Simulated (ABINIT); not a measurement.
**Optical-spectrum calculation of Cl (part 1 of 2)**

System: Cl (Cmce, 4 atoms in the cell).
Method: Kohn-Sham DFT of a periodic cell, PBE, PseudoDojo NC SR PBE v0.4.1 standard, no spin polarisation (ABINIT 10.8.3).

The structure derives from an entry of the Crystallography Open Database.

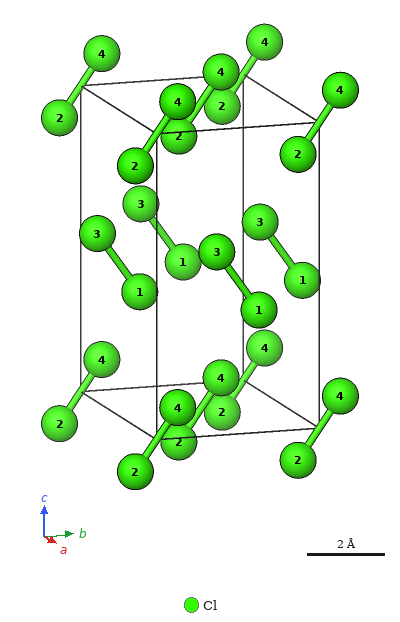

Fig. 1: The input geometry (ball-and-stick view of the cell 2 times as large as that of the calculation, set on its symmetry axes, seen slightly off an axis; atoms are numbered from 1 in the order of the input). An atom can appear more than once, as a periodic image. Near neighbours in the periodic cell (some may lie outside the picture): Cl has 1 Cl at 2.02 Å.

### Key numbers

| quantity | value |
| --- | --- |
| outcome | converged |
| space group (tolerance 0.01 Å) | Cmce (64) |
| electrons treated | 28 |
| free energy | −1784.7497 eV |
| Fermi energy | −0.822 eV |
| pressure | 0.20 GPa |
| largest force (length of the vector) | 0.096 eV/Å |
| hardware | 1 thread of Arm Neoverse V1, 24 GiB of memory available, shared host |
| wall time | 4.5 min |
| peak memory | 0.48 GiB |

### Input file
```
# Datasets
ndtset 3

# Pseudopotentials
pp_dirpath "./"
pseudos "Cl.upf"

# Structure
acell 7.307530852 7.307530852 15.5146514832
rprim
     0.8132964174    -0.5818495832     0.0000000000
     0.8132964174     0.5818495832     0.0000000000
     0.0000000000     0.0000000000     1.0000000000
ntypat 1
znucl 17
natom 4
typat 1 1 1 1
chkprim 0
chksymtnons 0
tolsym 1.0e-6
xred
   0.3700000000   0.6300000000   0.4000000000
   0.1300000000   0.8700000000   0.9000000000
   0.6300000000   0.3700000000   0.6000000000
   0.8700000000   0.1300000000   0.1000000000

# Plane-wave basis
ecut 22.0

# k points
ngkpt 8 8 4
nshiftk 1
shiftk 0.0 0.0 0.0
istwfk *1

# Exchange and correlation
ixc 11

# Bands and occupations
occopt 1

# SCF cycle
nstep 80
diemac 6.0

# Output
iomode 3
prteig 0
prtebands 0

# Dataset 1: ground state
nband1 14
tolvrs1 1.0e-12
prtden1 1
prtwf1 0
kptopt1 1

# Dataset 2: empty bands at fixed density
iscf2 -2
getden2 1
nband2 26
nbdbuf2 4
tolwfr2 1.0e-12
nstep2 120
prtden2 0
kptopt2 1

# Dataset 3: wave functions and velocity matrix elements in the full zone
optdriver3 8
wfk_task3 "wfk_optics_fullbz"
getwfk3 2
nband3 22
kptopt3 1
prtevk3 1
inclvkb3 2
```

### File optic.abi
```
&FILES
 ddkfile_1 = 'runo_DS3_1_EVK.nc',
 ddkfile_2 = 'runo_DS3_2_EVK.nc',
 ddkfile_3 = 'runo_DS3_3_EVK.nc',
 wfkfile = 'runo_DS3_WFK.nc'
/
&PARAMETERS
 broadening = 0.001837,
 domega = 0.002,
 maxomega = 0.8,
 scissor = 0.018375,
 tolerance = 0.002
/
&COMPUTATIONS
 num_lin_comp = 3,
 lin_comp = 11,22,33,
 num_nonlin_comp = 0
/
```

Command:
```bash
abinit run.abi > log 2>&1
optic optic.abi > optic.log 2>&1
```

### Log
```
.Version 10.8.3 of ABINIT
 DATASET    1 : space group Cm c a (# 64); Bravais oC (1-face-center ortho.)
================================================================================
 Values of the parameters that define the memory need for DATASET  1.
     intxc =       0    ionmov =       0      iscf =       7    lmnmax =       6
     lnmax =       6     mgfft =      72  mpssoang =       3    mqgrid =    3276
     natom =       4  nloc_mem =       1    nspden =       1   nspinor =       1
    nsppol =       1      nsym =       8    n1xccc =    2501    ntypat =       1
    occopt =       1   xclevel =       2
       mpw =        3880          nfft =       73728          nkpt =          63
================================================================================
================================================================================

 DATASET    2 : space group Cm c a (# 64); Bravais oC (1-face-center ortho.)
================================================================================
 Values of the parameters that define the memory need for DATASET  2.
     intxc =       0    ionmov =       0      iscf =      -2    lmnmax =       6
     lnmax =       6     mgfft =      72  mpssoang =       3    mqgrid =    3276
     natom =       4  nloc_mem =       1    nspden =       1   nspinor =       1
    nsppol =       1      nsym =       8    n1xccc =    2501    ntypat =       1
    occopt =       1   xclevel =       2
       mpw =        3880          nfft =       73728          nkpt =          63
================================================================================
================================================================================

 DATASET    3 : space group Cm c a (# 64); Bravais oC (1-face-center ortho.)
================================================================================
 Values of the parameters that define the memory need for DATASET  3.
     intxc =       0    ionmov =       0      iscf =       7    lmnmax =       6
     lnmax =       6     mgfft =      72  mpssoang =       3    mqgrid =    3276
     natom =       4  nloc_mem =       1    nspden =       1   nspinor =       1
    nsppol =       1      nsym =       8    n1xccc =    2501    ntypat =       1
    occopt =       1   xclevel =       2
       mpw =        3880          nfft =       73728          nkpt =          63
================================================================================
================================================================================

--------------------------------------------------------------------------------
------------- Echo of variables that govern the present computation ------------
--------------------------------------------------------------------------------
 -outvars: echo values of preprocessed input variables --------
            acell      7.3075308520E+00  7.3075308520E+00  1.5514651483E+01 Bohr
              amu      3.54527000E+01
          chkprim           0
      chksymtnons           0
           diemac      6.00000000E+00
             ecut      2.20000000E+01 Hartree
           getden1          0
           getden2          1
           getden3          0
           getwfk1          0
           getwfk2          0
           getwfk3          2
             iscf1          7
             iscf2         -2
             iscf3          7
                       outvar_i_n : Printing only first  50 k-points.
              ixc          11
           jdtset        1    2    3
                       outvar_i_n : Printing only first  50 k-points.
         kptrlatt        8    0    0      0    8    0      0    0    4
          kptrlen      5.84602468E+01
            natom           4
            nband1         14
            nband2         26
            nband3         22
           nbdbuf1          0
           nbdbuf2          4
           nbdbuf3          0
           ndtset           3
            ngfft          32      32      72
             nkpt          63
            nstep1         80
            nstep2        120
            nstep3         80
             nsym           8
           ntypat           1
        optdriver1          0
        optdriver2          0
        optdriver3          8
           prtden1          1
           prtden2          0
           prtden3          1
        prtebands           0
           prteig           0
           prtevk1          0
           prtevk2          0
           prtevk3          1
            prtwf1          0
            prtwf2          1
            prtwf3          1
            rprim      8.1329641740E-01 -5.8184958320E-01  0.0000000000E+00
                       8.1329641740E-01  5.8184958320E-01  0.0000000000E+00
                       0.0000000000E+00  0.0000000000E+00  1.0000000000E+00
          spgroup          64
           tolsym      1.00000000E-06
           tolvrs1     1.00000000E-12
           tolvrs2     0.00000000E+00
           tolvrs3     0.00000000E+00
           tolwfr1     0.00000000E+00
           tolwfr2     1.00000000E-12
           tolwfr3     0.00000000E+00
            typat      1  1  1  1
         wfk_task1          0
         wfk_task2          0
         wfk_task3          7
                       outvars : Printing only first  50 k-points.
           xangst      3.1449999979E+00  5.8499999961E-01  3.2839999978E+00
                       3.1449999979E+00  1.6649999989E+00  7.3889999950E+00
                       3.1449999979E+00 -5.8499999961E-01  4.9259999967E+00
                       3.1449999979E+00 -1.6649999989E+00  8.2099999944E-01
            xcart      5.9431886620E+00  1.1054897829E+00  6.2058605933E+00
                       5.9431886620E+00  3.1463939975E+00  1.3963186335E+01
                       5.9431886620E+00 -1.1054897829E+00  9.3087908899E+00
                       5.9431886620E+00 -3.1463939975E+00  1.5514651483E+00
             xred      3.7000000000E-01  6.3000000000E-01  4.0000000000E-01
                       1.3000000000E-01  8.7000000000E-01  9.0000000000E-01
                       6.3000000000E-01  3.7000000000E-01  6.0000000000E-01
                       8.7000000000E-01  1.3000000000E-01  1.0000000000E-01
            znucl       17.00000

================================================================================

 chkinp: Checking input parameters for consistency, jdtset=   1.

 chkinp: Checking input parameters for consistency, jdtset=   2.

 chkinp: Checking input parameters for consistency, jdtset=   3.

================================================================================
== DATASET  1 ==================================================================

--- !DatasetInfo
iteration_state: {dtset: 1, }
dimensions: {natom: 4, nkpt: 63, mband: 14, nsppol: 1, nspinor: 1, nspden: 1, mpw: 3880, }
cutoff_energies: {ecut:  22.0, pawecutdg:  -1.0, }
electrons: {nelect:   2.80000000E+01, charge:   0.00000000E+00, occopt:   1.00000000E+00, tsmear:   1.00000000E-02, }
meta: {optdriver: 0, ionmov: 0, optcell: 0, iscf: 7, paral_kgb: 0, }
...

 Exchange-correlation functional for the present dataset will be:
  GGA: Perdew-Burke-Ernzerhof functional - ixc=11
  J.P.Perdew, K.Burke, M.Ernzerhof, PRL 77, 3865 (1996)

 Real(R)+Recip(G) space primitive vectors, cartesian coordinates (Bohr,Bohr^-1):
 R(1)=  5.9431887 -4.2518838  0.0000000  G(1)=  0.0841299 -0.1175949  0.0000000
 R(2)=  5.9431887  4.2518838  0.0000000  G(2)=  0.0841299  0.1175949  0.0000000
 R(3)=  0.0000000  0.0000000 15.5146515  G(3)=  0.0000000  0.0000000  0.0644552
 Unit cell volume ucvol=  7.8410265E+02 bohr^3
 Angles (23,13,12)=  9.00000000E+01  9.00000000E+01  7.11614758E+01 degrees

 getcut: wavevector=  0.0000  0.0000  0.0000  ngfft=  32  32  72
         ecut(hartree)=     22.000   => boxcut(ratio)=   2.07410

--- Pseudopotential description ------------------------------------------------
- pspini: atom type   1  psp file is ./Cl.upf
  17.00000   7.00000  171031                  znucl, zion, pspdat
12 -101130 2 -1 1028                          pspcod,pspxc,lmax,lloc,mmax
     nproj     2     2     2

   1.02230970E+03                                ecore*ucvol(ha*bohr**3)
--------------------------------------------------------------------------------

================================================================================

--- !BeginCycle
iteration_state: {dtset: 1, }
solver: {iscf: 7, nstep: 80, nline: 4, wfoptalg: 0, }
tolerances: {tolvrs: 1.00E-12, }
...

     iter   Etot(hartree)      deltaE(h)  residm     vres2
 ETOT  1  -65.525503721397    -6.553E+01 4.218E-02 1.459E+01
 ETOT  2  -65.587748329045    -6.224E-02 1.943E-04 1.963E+00
 ETOT  3  -65.588274149505    -5.258E-04 2.210E-05 1.504E-01
 ETOT  4  -65.588332248166    -5.810E-05 2.270E-06 3.792E-02
 ETOT  5  -65.588342287769    -1.004E-05 1.426E-07 1.211E-03
 ETOT  6  -65.588342452278    -1.645E-07 9.067E-09 2.927E-05
 ETOT  7  -65.588342460141    -7.863E-09 4.402E-10 1.790E-06
 ETOT  8  -65.588342461002    -8.610E-10 4.596E-11 9.132E-08
 ETOT  9  -65.588342461048    -4.627E-11 3.797E-12 3.431E-09
 ETOT 10  -65.588342461051    -3.539E-12 3.827E-13 2.746E-10
 ETOT 11  -65.588342461051     8.384E-13 2.404E-14 1.930E-11
 ETOT 12  -65.588342461051    -4.690E-13 2.765E-15 6.757E-13

 At SCF step   12       vres2   =  6.76E-13 < tolvrs=  1.00E-12 =>converged.

 Cartesian components of stress tensor (hartree/bohr^3)
  sigma(1 1)= -2.73465828E-05  sigma(3 2)=  0.00000000E+00
  sigma(2 2)=  5.66284936E-07  sigma(3 1)=  0.00000000E+00
  sigma(3 3)=  6.44361023E-06  sigma(2 1)=  0.00000000E+00
```
